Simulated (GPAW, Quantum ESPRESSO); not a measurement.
# Bi2O3 (P-3m1): the O K absorption edge, part 6 of 6

Do two independent programs agree on the O K edge of Bi2O3 (P-3m1)? The same cell and functional are run with XSpectra and with GPAW.

Quantum ESPRESSO 7.5 and GPAW 26.7.0; core-hole supercells, plane-wave PAW LDA.

So far. Step 15 (Spectrum with FCH, O atom 3 (GPAW)): The hole costs E(hole) − E(ground) = 524.71 eV, and the lowest empty level of the hole cell on the spectrum's mesh lies at 8.09 eV, which puts the zero at 532.80 eV. With the free-atom term of -8.83 eV for this edge, the photon energy is 523.97 eV. Step 16 (Excitation energy, O atom 3 (GPAW)): The total-energy difference is 533.33 eV. With the free-atom term of -8.83 eV for this edge, the photon energy is 524.50 eV.

## (17) The two programs side by side

The line shapes differ (Lorentzian half width 0.4 eV up to 4 eV, rising linearly to 1.75 eV at 25 eV (not a setting of the program: the run's 0.4 eV curve was folded afterwards with a further Lorentzian above 4 eV), against Gaussian full width 0.9 eV up to 4 eV, rising linearly to 3.5 eV at 25 eV), so both get a further Gaussian of 1.5 eV full width before they are compared; the Lorentzian tails remain.

```csv
E (eV),XSpectra,GPAW
-2.00,0.09,0.00
-1.25,0.13,0.01
-0.50,0.23,0.06
0.25,0.49,0.32
1.00,0.99,0.88
1.75,1.62,1.63
2.50,2.24,2.43
3.25,2.42,2.68
4.00,1.96,2.08
4.75,1.24,1.17
5.50,0.65,0.46
6.25,0.38,0.17
7.00,0.34,0.17
7.75,0.35,0.20
8.50,0.37,0.20
9.25,0.42,0.26
10.00,0.56,0.43
10.75,0.73,0.67
11.50,0.89,0.92
12.25,1.05,1.16
13.00,1.16,1.32
13.75,1.22,1.38
14.50,1.20,1.33
15.25,1.13,1.21
16.00,1.02,1.07
16.75,0.93,0.95
17.50,0.88,0.89
18.25,0.86,0.88
19.00,0.86,0.91
19.75,0.87,0.94
20.50,0.88,0.98
21.25,0.88,0.99
22.00,0.86,1.01
22.75,0.85,1.04
23.50,0.86,1.08
24.25,0.88,1.08
25.00,0.87,1.00
25.75,0.80,0.85
26.50,0.72,0.70
27.25,0.64,0.60
28.00,0.61,0.56
28.75,0.60,0.59
29.50,0.61,0.64
30.25,0.62,0.69
31.00,0.62,0.73
```

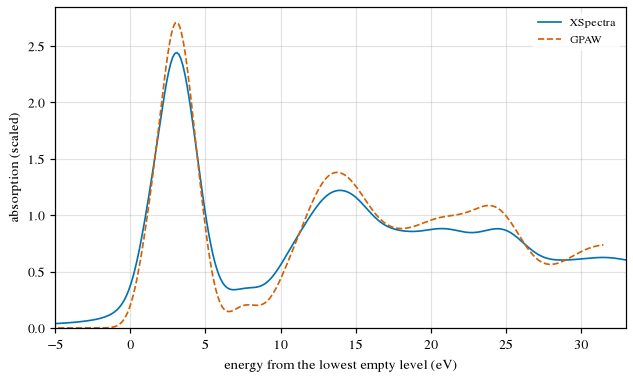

XSpectra and GPAW after a common extra broadening.

```csv
,XSpectra,GPAW
k mesh of the spectrum,4×4×4,4×4×4
cutoff (eV),680,500
"highest intensity below 16 eV after the common broadening, eV (height)",3.1 (2.44),3.1 (2.71)
"zero, corrected photon energy (eV)",523.8,524.0
"core time, hole field and spectrum",18 min,–
```

## (18) With and without the hole

XSpectra's curves. Both curves are counted from their own zero, so only the shift of weight within the empty states shows.

```csv
E (eV),no hole,FCH
-2.0,0.07,0.06
-1.0,0.11,0.11
0.0,0.27,0.25
1.0,0.98,0.94
2.0,1.51,1.74
3.0,2.93,2.87
4.0,3.06,1.98
5.0,1.58,0.93
6.0,0.39,0.27
7.0,0.41,0.28
8.0,0.30,0.33
9.0,0.24,0.24
10.0,0.42,0.44
11.0,0.53,0.74
12.0,0.74,1.03
13.0,1.01,1.37
14.0,1.11,1.36
15.0,1.29,1.46
16.0,0.90,1.00
17.0,0.70,0.82
18.0,0.83,0.92
19.0,0.62,0.79
20.0,0.77,0.93
21.0,0.90,1.12
22.0,0.69,0.85
23.0,0.61,0.73
24.0,0.85,1.04
25.0,1.41,1.51
26.0,0.77,0.89
27.0,0.46,0.43
28.0,0.43,0.49
29.0,0.53,0.63
30.0,0.54,0.59
31.0,0.58,0.71
32.0,0.60,0.72
```

With each curve scaled to its own mean, the area from −2 to 6 eV with the hole is 8.9 against 10.6, and the centre of weight from −1 to 20 eV moves by +0.8 eV (first and strongest maxima below 20 eV: 3.4 eV (3.25), 14.9 eV (1.32) and 17.9 eV (0.84) without the hole, 3.0 eV (2.88), 13.5 eV (1.42) and 14.8 eV (1.48) with it): the weight at the onset falls, probably as the absorber's own filled states drop away from the neighbours' empty ones and mix less with them.

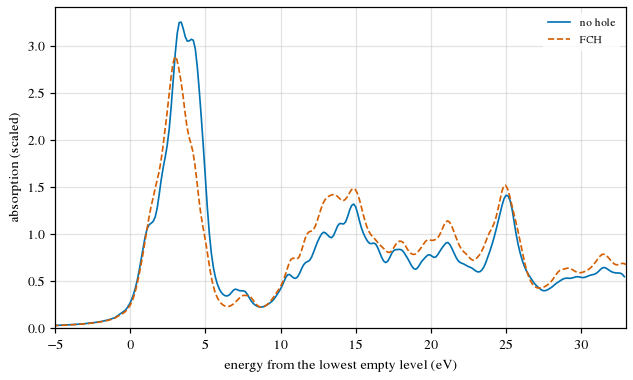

The O K edge with and without the core hole, each from its own zero; the highest intensity below 16 eV lies at 3.0 eV with the hole.

## (19) What came out

* absorber and edge: O K, atom 3 of the ground-state input (counted from 1)
* surroundings: 6 Bi at 2.65 Å (octahedral, site symmetry -3m)
* highest intensity below 16 eV (XSpectra, narrow line): 3.0 eV above the zero, height 2.88
* photon energy of the zero, with the added terms: 523.8 eV (raw 532.6 eV; LDA puts this hole about 4 eV below PBE, itself good to a few eV)

The two programs agree on the overall shape: 14 % r.m.s. remains over the first 14 eV after a relative shift of 0.0 eV, and their photon-energy zeros differ by 0.2 eV. What differs may come from the PAW partial waves, meshes, cutoffs and line shapes. In XSpectra the O K edge of atom 3, with 6 Bi at 2.65 Å (octahedral, site symmetry -3m), has its highest intensity of the first 16 eV at 3.0 eV above the zero, near 527 eV in photon energy (LDA puts this hole about 4 eV below PBE, itself good to a few eV), 2.9 times the mean level of the first 20 eV (Lorentzian half width 0.4 eV). In XSpectra: With each curve scaled to its own mean, the area from −2 to 6 eV with the hole is 8.9 against 10.6, and the centre of weight from −1 to 20 eV moves by +0.8 eV (first and strongest maxima below 20 eV: 3.4 eV (3.25), 14.9 eV (1.32) and 17.9 eV (0.84) without the hole, 3.0 eV (2.88), 13.5 eV (1.42) and 14.8 eV (1.48) with it): the weight at the onset falls, probably as the absorber's own filled states drop away from the neighbours' empty ones and mix less with them. In GPAW: With each curve scaled to its own mean, the area from −2 to 6 eV with the hole is 8.8 against 10.8, and the centre of weight from −1 to 20 eV moves by +0.9 eV (first and strongest maxima below 20 eV: 3.5 eV (3.79), 7.4 eV (0.29) and 14.5 eV (1.12) without the hole, 3.0 eV (3.34), 7.6 eV (0.25) and 13.6 eV (1.42) with it): the weight at the onset falls, probably as the absorber's own filled states drop away from the neighbours' empty ones and mix less with them. In XSpectra the neutral-cell energy lies +0.5 eV from the charged-cell zero, a gap made of the charged-cell error and of where the added electron settles. In GPAW the neutral-cell energy lies +0.5 eV from the charged-cell zero, a gap made of the charged-cell error and of where the added electron settles. In XSpectra, at the O K edge of atom 3 polarisation matters most near 15.0 eV, where the curves differ by 1.0 on this scale. The crystal has 2 inequivalent O sites and not all are shown here, while a measurement adds them all. Lifetime broadening is put in by hand, and intensities beyond about 20 eV depend on it and on the partial waves; weight that the partial waves miss at high energy is lost. The structure is a computed Materials Project entry and may be a hypothetical form.

Wall times in the study that this comes from, which may hold more runs than are used here (LDA, Bi2O3), all on 4 MPI ranks of Arm Neoverse V2, shared host:

| program | run | atoms | k-mesh | cutoff | core hole | wall time |
| --- | --- | --- | --- | --- | --- | --- |
| Quantum ESPRESSO's pw.x | SCF | 5 | 8×8×5 | 50 Ry | – | 25 s |
| Quantum ESPRESSO's xspectra.x | absorption spectrum | 5 | 7×7×4 | 50 Ry | – | 66 s |
| Quantum ESPRESSO's pw.x | SCF | 15 | 4×4×4 | 50 Ry | FCH | 2 min |
| Quantum ESPRESSO's xspectra.x | absorption spectrum | 15 | 4×4×4 | 50 Ry | FCH | 2.5 min |

Each time is that of one step. Some steps read the files of earlier runs, which need not all be listed here.

[Banner, clock and machine lines of the logs are left out without a mark of their own.]

[Logs are printed without paths, hosts, clocks, repeated set-up lines and the standing remarks that a program may print on its own settings, such as how far it seeks lower states.]

[Hosts, paths, dates, database ids (printed as entryN), source tags and the programs' standing remarks are cut or masked in the printed files.]

[Lists of maxima count a maximum above −3 eV only where it reaches 4 % of the highest in the window and stands out from its surroundings by 2 % of it (1.5 % where it reaches 55 %); shoulders and weaker maxima are passed over, and of the rest the first, up to two pre-edge ones and the few strongest are named.]
